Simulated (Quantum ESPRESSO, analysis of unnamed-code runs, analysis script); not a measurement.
# Y_Al in Al2O3 (R-3c): levels at two cutoffs (Quantum ESPRESSO)

Aim: the levels and formation energies of Y_Al in Al2O3 (R-3c), first at a low plane-wave cutoff, which gives cheap structures, then at a higher one. The model is a cell of 80 host atoms with 1 Al taken out and 1 Y put in.

Method: two cutoffs on one cell, in Quantum ESPRESSO 7.5.

**1. Starting point**

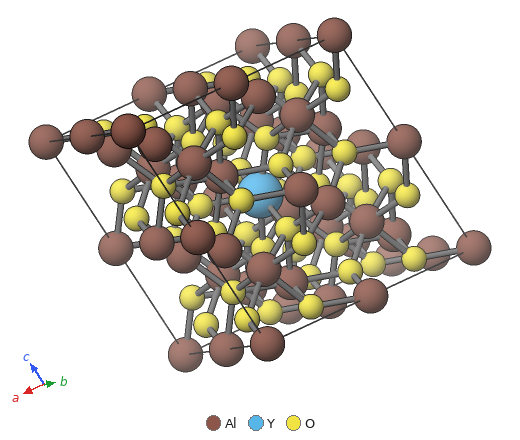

Start, viewed slightly off an axis; aluminium brown, yttrium blue, oxygen yellow. Bonds to atoms that aren't drawn are left out. Some periodic images of atoms are drawn too.

The cell holds 80 atoms: 31 Al, 1 Y and 48 O. Its edges and angles: a = 10.292 Å, b = 10.292 Å, c = 10.292 Å, α = 55.4°, β = 55.4°, γ = 55.4°. It derives from Al2O3 (space group R-3c). Nearest the centre at fractional (0.426, 0.426, 0.426): Y2 at 0.00 Å, O49 at 1.86 Å, O20 at 1.86 Å, O26 at 1.86 Å, O25 at 1.98 Å, O18 at 1.98 Å, O47 at 1.98 Å, Al1 at 2.66 Å.

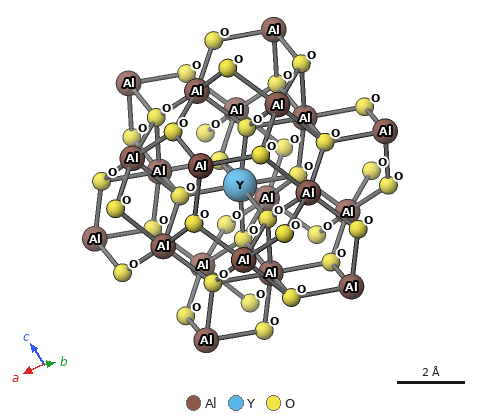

The atoms within 5 Å of the centre.

As a file:

```
CELL_PARAMETERS angstrom
4.77998 2.75972 8.68628
-4.77998 2.75972 8.68628
0.00000 -5.51945 8.68628
ATOMIC_POSITIONS crystal
Al 0.32393 0.32393 0.32393
Y 0.42607 0.42607 0.42607
Al 0.07393 0.07393 0.07393
Al 0.17607 0.17607 0.17607
O 0.22218 0.02782 0.37500
O 0.47218 0.12500 0.27782
O 0.02782 0.37500 0.22218
O 0.37500 0.22218 0.02782
O 0.12500 0.27782 0.47218
O 0.27782 0.47218 0.12500
Al 0.32393 0.32393 0.82393
Al 0.42607 0.42607 0.92607
Al 0.07393 0.07393 0.57393
Al 0.17607 0.17607 0.67607
O 0.22218 0.02782 0.87500
O 0.47218 0.12500 0.77782
O 0.02782 0.37500 0.72218
O 0.37500 0.22218 0.52782
O 0.12500 0.27782 0.97218
O 0.27782 0.47218 0.62500
Al 0.32393 0.82393 0.32393
Al 0.42607 0.92607 0.42607
Al 0.07393 0.57393 0.07393
Al 0.17607 0.67607 0.17607
O 0.22218 0.52782 0.37500
O 0.47218 0.62500 0.27782
O 0.02782 0.87500 0.22218
O 0.37500 0.72218 0.02782
O 0.12500 0.77782 0.47218
O 0.27782 0.97218 0.12500
Al 0.32393 0.82393 0.82393
Al 0.42607 0.92607 0.92607
Al 0.07393 0.57393 0.57393
Al 0.17607 0.67607 0.67607
O 0.22218 0.52782 0.87500
O 0.47218 0.62500 0.77782
O 0.02782 0.87500 0.72218
O 0.37500 0.72218 0.52782
O 0.12500 0.77782 0.97218
O 0.27782 0.97218 0.62500
Al 0.82393 0.32393 0.32393
Al 0.92607 0.42607 0.42607
Al 0.57393 0.07393 0.07393
Al 0.67607 0.17607 0.17607
O 0.72218 0.02782 0.37500
O 0.97218 0.12500 0.27782
O 0.52782 0.37500 0.22218
O 0.87500 0.22218 0.02782
O 0.62500 0.27782 0.47218
O 0.77782 0.47218 0.12500
Al 0.82393 0.32393 0.82393
Al 0.92607 0.42607 0.92607
Al 0.57393 0.07393 0.57393
Al 0.67607 0.17607 0.67607
O 0.72218 0.02782 0.87500
O 0.97218 0.12500 0.77782
O 0.52782 0.37500 0.72218
O 0.87500 0.22218 0.52782
O 0.62500 0.27782 0.97218
O 0.77782 0.47218 0.62500
Al 0.82393 0.82393 0.32393
Al 0.92607 0.92607 0.42607
Al 0.57393 0.57393 0.07393
Al 0.67607 0.67607 0.17607
O 0.72218 0.52782 0.37500
O 0.97218 0.62500 0.27782
O 0.52782 0.87500 0.22218
O 0.87500 0.72218 0.02782
O 0.62500 0.77782 0.47218
O 0.77782 0.97218 0.12500
Al 0.82393 0.82393 0.82393
Al 0.92607 0.92607 0.92607
Al 0.57393 0.57393 0.57393
Al 0.67607 0.67607 0.67607
O 0.72218 0.52782 0.87500
O 0.97218 0.62500 0.77782
O 0.52782 0.87500 0.72218
O 0.87500 0.72218 0.52782
O 0.62500 0.77782 0.97218
O 0.77782 0.97218 0.62500
```

Known beforehand: the electronic dielectric constant, (3.30, 3.30, 3.26) along x, y and z, and the static one, (9.71, 9.71, 11.85) along x, y and z, from a response run on this crystal (DFPT, PBEsol, ph.x of Quantum ESPRESSO) at that run's own cell.

The cell's shortest repeat is 9.6 Å.

**2. The charge states at 27 Ry**

Each charge needs its own total energy at its own relaxed structure. The first state starts from small random displacements of the atoms near the defect, and the others from the structure of a charge already relaxed. A uniform background keeps charged cells neutral.

Method: Quantum ESPRESSO plane-wave DFT, PBEsol, GBRV 1.5 PBEsol potentials. One state in full; the table below says how the others differ.

Input file pw.in:

```
&CONTROL
  calculation = 'relax'
  prefix = 'pwscf'
  outdir = './tmp'
  pseudo_dir = './pseudo'
  tprnfor = .true.
  disk_io = 'low'
  nstep = 70
  forc_conv_thr = 0.0019
  etot_conv_thr = 0.0001
/
&SYSTEM
  ibrav = 0
  nat = 80
  ntyp = 3
  ecutwfc = 27
  ecutrho = 216
  nbnd = 201
  occupations = 'fixed'
  nspin = 2
  starting_magnetization(1) = 0.1667
  starting_magnetization(2) = 0.0455
  starting_magnetization(3) = 0.0833
  tot_magnetization = 1
  tot_charge = -1
  nosym = .true.
/
&ELECTRONS
  conv_thr = 8d-08
  electron_maxstep = 100
  mixing_beta = 0.3
/
&IONS
  ion_dynamics = 'bfgs'
/
ATOMIC_SPECIES
Al    26.9815 al_pbesol_v1.uspp.F.UPF
Y     88.9058 y_pbesol_v1.4.uspp.F.UPF
O     15.9990 o_pbesol_v1.2.uspp.F.UPF
CELL_PARAMETERS angstrom
   4.7799813494    2.7597235716    8.6862846280
  -4.7799813494    2.7597235716    8.6862846280
   0.0000000000   -5.5194471434    8.6862846280
ATOMIC_POSITIONS crystal
Al     0.3256552861    0.3257354795    0.3257191149
Y      0.4380417015    0.4382190794    0.4382280894
[... 15 atom lines left out ...]
O      0.3789302204    0.2098641740    0.5295493669
[... 1 atom line left out ...]
O      0.2457715512    0.4721534127    0.6599844227
[... 4 atom lines left out ...]
O      0.2097587546    0.5295296937    0.3790714184
O      0.4720103757    0.6599593215    0.2460581933
[... 6 atom lines left out ...]
Al     0.0648385308    0.5741555288    0.5793113061
[... 13 atom lines left out ...]
O      0.5294370490    0.3790137355    0.2099313765
[... 1 atom line left out ...]
O      0.6597312480    0.2459641476    0.4722973895
O      0.7742097594    0.4723206437    0.1275990566
[... 2 atom lines left out ...]
Al     0.5791714928    0.0649846342    0.5741878675
[... 9 atom lines left out ...]
Al     0.5740082162    0.5793267318    0.0650235757
[... 16 atom lines left out ...]
O      0.7826135932    0.9623887857    0.6279708601
K_POINTS crystal
1
0.25 0.25 0.25 1.0
```

Input file pp_potential.in:

```
&INPUTPP
  prefix = 'pwscf'
  outdir = './tmp'
  filplot = 'potential.dat'
  plot_num = 11
/
&PLOT
  nfile = 1
  filepp(1) = 'potential.dat'
  iflag = 3
  output_format = 6
  fileout = 'potential.cube'
/
```

Launch:

```console
$ OMP_NUM_THREADS=1 mpirun -n 4 pw.x -in pw.in > pw.out
$ OMP_NUM_THREADS=1 mpirun -n 4 pp.x -in pp_potential.in > pp_potential.out
```

What it wrote:

```text
[shortened: banners, details of potentials and solvers, and blank lines are left out]
     Message from routine setup:
     the system is metallic, specify occupations
     one sub-group per band group will be used
     scalapack distributed-memory algorithm (size of sub-group:  2*  2 procs)
     bravais-lattice index     =            0
     lattice parameter (alat)  =      19.4482  a.u.
     unit-cell volume          =    4639.5269 (a.u.)^3
     number of atoms/cell      =           80
     number of atomic types    =            3
     number of electrons       =       393.00 (up: 197.00, down: 196.00)
     number of Kohn-Sham states=          201
     kinetic-energy cutoff     =      27.0000  Ry
     charge density cutoff     =     216.0000  Ry
     scf convergence threshold =      8.0E-08
     mixing beta               =       0.3000
     number of iterations used =            8  plain     mixing
     energy convergence thresh.=      1.0E-04
[...]
Self-consistent Calculation
[...]
k = 0.0000 0.0000 0.2962 ( 10941 PWs)   bands (ev):
   -30.7694 -12.2896 -12.2890 -11.7491 -11.3487 -10.8125 -10.4210 -10.3839
[...]
k = 0.0000 0.0000 0.2962 ( 10941 PWs)   bands (ev):
   -30.7583 -12.2802 -12.2796 -11.7251 -11.3326 -10.7969 -10.4068 -10.3689
[...]
highest occupied, lowest unoccupied level (ev):    14.0051   14.0625
!    total energy              =   -1854.83176991 Ry
[...]
convergence has been achieved in   7 iterations
     Forces acting on atoms (cartesian axes, Ry/au):
     atom    1 type  1   force =    -0.00007571   -0.00003659    0.00070689
[...]
Total force =     0.004450     Total SCF correction =     0.000034
[...]
bfgs converged in   4 scf cycles and   3 bfgs steps
[...]
End of BFGS Geometry Optimization
     Final energy             =   -1854.8317699105 Ry
[...]
ATOMIC_POSITIONS (crystal)
Al               0.3257078617        0.3257841608        0.3258182454
[...]
JOB DONE.
[key lines of the parts left out:]
total magnetization       =     1.00 Bohr mag/cell
```

Elapsed: 5.9 min, on 4 MPI ranks of Arm Neoverse V1, shared host; peak memory 1.5 GiB.

The runs, on 4 MPI ranks of Arm Neoverse V1, shared host:

```csv
charge,moment held (μB),k-points,occupations,outcome,force calls,largest force component (eV/Å),time
0,no spin,"one point at (¼, ¼, ¼)",fixed,converged,14,0.027,9.7 min
−1,1,"one point at (¼, ¼, ¼)",fixed,converged,4,0.024,5.9 min
+1,1,"one point at (¼, ¼, ¼)",fixed,converged,6,0.022,12 min
```

**3. The charge states at 40 Ry**

Each charge needs its own total energy at its own relaxed structure. These runs start from structures relaxed at a lower cutoff in the same cell. A uniform background keeps charged cells neutral.

Method: Quantum ESPRESSO plane-wave DFT, PBEsol, GBRV 1.5 PBEsol potentials. One state in full; the table below says how the others differ.

Input file pw.in:

```
&CONTROL
  calculation = 'relax'
  prefix = 'pwscf'
  outdir = './tmp'
  pseudo_dir = './pseudo'
  tprnfor = .true.
  disk_io = 'low'
  nstep = 70
  forc_conv_thr = 0.00097
  etot_conv_thr = 0.0001
/
&SYSTEM
  ibrav = 0
  nat = 80
  ntyp = 3
  ecutwfc = 40
  ecutrho = 324
  nbnd = 201
  occupations = 'fixed'
  nspin = 2
  starting_magnetization(1) = 0.1667
  starting_magnetization(2) = 0.0455
  starting_magnetization(3) = 0.0833
  tot_magnetization = 1
  tot_charge = -1
  nosym = .true.
/
&ELECTRONS
  conv_thr = 8d-08
  electron_maxstep = 100
  mixing_beta = 0.3
/
&IONS
  ion_dynamics = 'bfgs'
/
ATOMIC_SPECIES
Al    26.9815 al_pbesol_v1.uspp.F.UPF
Y     88.9058 y_pbesol_v1.4.uspp.F.UPF
O     15.9990 o_pbesol_v1.2.uspp.F.UPF
CELL_PARAMETERS angstrom
   4.7799813494    2.7597235716    8.6862846280
  -4.7799813494    2.7597235716    8.6862846280
   0.0000000000   -5.5194471434    8.6862846280
ATOMIC_POSITIONS crystal
Al     0.3257078617    0.3257841608    0.3258182454
Y      0.4382997247    0.4384345421    0.4384678752
[... 15 atom lines left out ...]
O      0.3788170793    0.2100778406    0.5296713658
[... 1 atom line left out ...]
O      0.2453530691    0.4719744926    0.6600841876
[... 4 atom lines left out ...]
O      0.2099727918    0.5296174514    0.3789721314
O      0.4718743056    0.6600598848    0.2455652446
[... 6 atom lines left out ...]
Al     0.0646551603    0.5741620602    0.5792201817
[... 13 atom lines left out ...]
O      0.5295420948    0.3789166397    0.2101412522
[... 1 atom line left out ...]
O      0.6598985399    0.2454870360    0.4720920202
O      0.7740318512    0.4725174039    0.1274366353
[... 2 atom lines left out ...]
Al     0.5790352720    0.0647818353    0.5742580270
[... 9 atom lines left out ...]
Al     0.5740726760    0.5791588689    0.0648627532
[... 16 atom lines left out ...]
O      0.7825487244    0.9623988171    0.6280248276
K_POINTS crystal
1
0.25 0.25 0.25 1.0
```

pp_potential.in is that of step 2.

What it wrote:

```text
[shortened: banners, details of potentials and solvers, and blank lines are left out]
[banner, memory and clock lines left out]
     Message from routine setup:
     the system is metallic, specify occupations
     one sub-group per band group will be used
     bravais-lattice index     =            0
     lattice parameter (alat)  =      19.4482  a.u.
     unit-cell volume          =    4639.5269 (a.u.)^3
     number of atoms/cell      =           80
     number of atomic types    =            3
     number of electrons       =       393.00 (up: 197.00, down: 196.00)
     number of Kohn-Sham states=          201
     kinetic-energy cutoff     =      40.0000  Ry
     charge density cutoff     =     324.0000  Ry
     scf convergence threshold =      8.0E-08
     mixing beta               =       0.3000
     number of iterations used =            8  plain     mixing
     energy convergence thresh.=      1.0E-04
     force convergence thresh. =      9.7E-04
[...]
Self-consistent Calculation
[...]
k = 0.0000 0.0000 0.2962 ( 19818 PWs)   bands (ev):
   -30.7653 -12.2735 -12.2730 -11.7340 -11.3046 -10.7657 -10.3708 -10.3330
[...]
k = 0.0000 0.0000 0.2962 ( 19818 PWs)   bands (ev):
   -30.7533 -12.2636 -12.2631 -11.7083 -11.2884 -10.7501 -10.3566 -10.3180
[...]
highest occupied, lowest unoccupied level (ev):    14.0428   14.1008
!    total energy              =   -1856.14626545 Ry
[...]
convergence has been achieved in   7 iterations
     Forces acting on atoms (cartesian axes, Ry/au):
     atom    1 type  1   force =    -0.00001658   -0.00004018    0.00052556
[...]
Total force =     0.002852     Total SCF correction =     0.000053
[...]
bfgs converged in   3 scf cycles and   2 bfgs steps
[...]
End of BFGS Geometry Optimization
     Final energy             =   -1856.1462654546 Ry
[...]
ATOMIC_POSITIONS (crystal)
Al               0.3257480603        0.3258449828        0.3258807846
[key lines of the parts left out:]
total magnetization       =     1.00 Bohr mag/cell
```

The job ended after 7.5 min (4 MPI ranks; peak memory 2.7 GiB).

The runs, on 4 MPI ranks of Arm Neoverse V1, shared host:

```
charge  moment held (μB)                k-points  occupations    outcome  force calls  largest force component (eV/Å)     time
     0           no spin  one point at (¼, ¼, ¼)        fixed  converged            3                           0.015  3.7 min
    −1                 1  one point at (¼, ¼, ¼)        fixed  converged            3                           0.018  7.5 min
    +1                 1  one point at (¼, ¼, ¼)        fixed  converged            3                           0.019  9.1 min
```

**4. Corrections**

A charged cell interacts with its periodic copies and the background. The energy of a point charge, screened by the host's static dielectric constant, removes the leading part. The potential at far atoms (Gaussian weight of 0.7 Å), less the host's and less the model's, gives a shift, which enters times the charge. Each cutoff has its own host run, band edges and elemental references.

The cutoff of 27 Ry, by state, in eV:

```
charge  moment (μB)  energy over the host, electrons at the valence top  point-charge term  shift at far sites  its spread  correction
     0            0                                            -1169.12              0.000               0.213       0.083       0.000
    −1            1                                            -1162.55              0.227               0.298       0.084      -0.071
    +1            1                                            -1169.61              0.227               0.158       0.091       0.385
```

The cutoff of 40 Ry, by state, in eV:

```csv
charge,moment (μB),"energy over the host, electrons at the valence top",point-charge term,shift at far sites,its spread,correction
0,0,-1169.13,0.000,0.215,0.083,0.000
−1,1,-1162.52,0.227,0.299,0.083,-0.072
+1,1,-1169.62,0.227,0.158,0.092,0.385
```

**5. Side by side**

Gap and levels in eV, each from its own valence top; in brackets without the correction:

```csv
cutoff,gap,(+1/0),(0/−1)
27 Ry,5.941,0.099 (0.484),6.502 (6.573)
40 Ry,5.988,0.098 (0.483),6.543 (6.615)
```

Formation energies in eV, Fermi level at the valence top, the exchanged atoms taken from or given to their elements:

```
charge  27 Ry  40 Ry  difference
    +1  0.730  0.736       0.006
     0  0.829  0.835       0.006
    −1  7.330  7.377       0.047
```

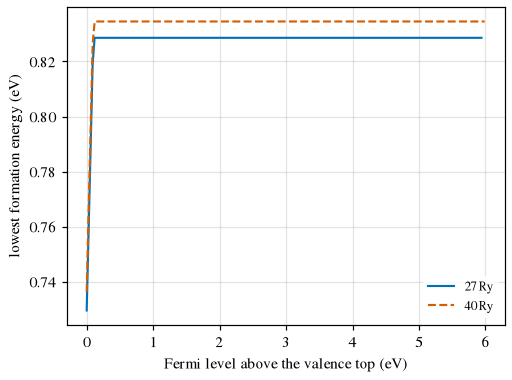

Lowest formation energy against the Fermi level, by cutoff.

**6. Outcome**

| Item | Value |
| --- | --- |
| difference in the gap | 0.047 eV |
| largest difference in a level | 0.041 eV |
| largest difference in a formation energy | 0.047 eV |

In words: The corrected levels differ by at most 0.041 eV, at (0/−1), the gaps by 0.047 eV and the formation energies by 0.047 eV. The cutoff of 27 Ry gives (+1/0) at 0.10 eV from the valence top, in doubt (see the remarks), in a gap of 5.94 eV (charges −1 to +1 were run). The cutoff of 40 Ry gives (+1/0) at 0.10 eV from the valence top, in doubt (see the remarks), in a gap of 5.99 eV (charges −1 to +1 were run). From the first structures the second relaxations gained at most 0.002 eV. The remarks that follow take the numbers of the cutoff of 40 Ry. Of the steps between neighbouring charges, (0/−1) (6.54 eV) lies outside the gap. Where such a step puts a carrier into a host band, it costs more at these k-points than at the band edge (no band-filling term is applied), and its value means little; where the carrier stays bound, the too small gap or a large relaxation puts the step outside. (+1/0) lies within 0.15 eV of a band edge, inside the error of the method. At charge −1 the farther half of the atoms holds 51 % of the site moments, so the unpaired carrier is spread over the cell. At charge −1 the highest filled level, taken at these k-points, reaches the height of the host's conduction bottom or passes it, so a bound state there is at best a resonance with the band. Under O-rich conditions the lowest formation energy of the charges run is negative for Fermi levels from 0.00 to 5.99 eV. The foreign element is taken from its own standard phase; compounds that it forms with the host's elements would lower its chemical potential, for oxides and fluorides by several eV, and raise these energies as much. Where the chemical potentials rest on the O2 molecule, as in the limit rich in that element, it is taken at 0 K, with no correction of the binding and no zero-point energy. Core time for the states listed: 1.8 h with the cutoff of 27 Ry, the first from displaced ideal sites and the others chained to it, 81 min with the cutoff of 40 Ry from relaxed ones, on shared hosts. Two cutoffs alone don't show that the higher one is converged. What this leaves open: one k-point off the zone centre stands for the whole zone; PBEsol makes the gap too small and tends to spread out bound carriers.

[Logs are printed without paths, hosts, clocks, repeated set-up lines and the standing remarks that a program may print on its own settings, such as how far it seeks lower states.]

[Hosts, paths, dates, database ids (printed as entryN), source tags and the programs' standing remarks are cut or masked in the printed files.]

[Where a table of states has a column of steps, it counts the stored structures, which are thinned; the runs took as many ionic steps or more.]

[For some hosts the program warned that the k-mesh of the response run may be too coarse for force constants and the static dielectric constant; such warnings are not shown here.]
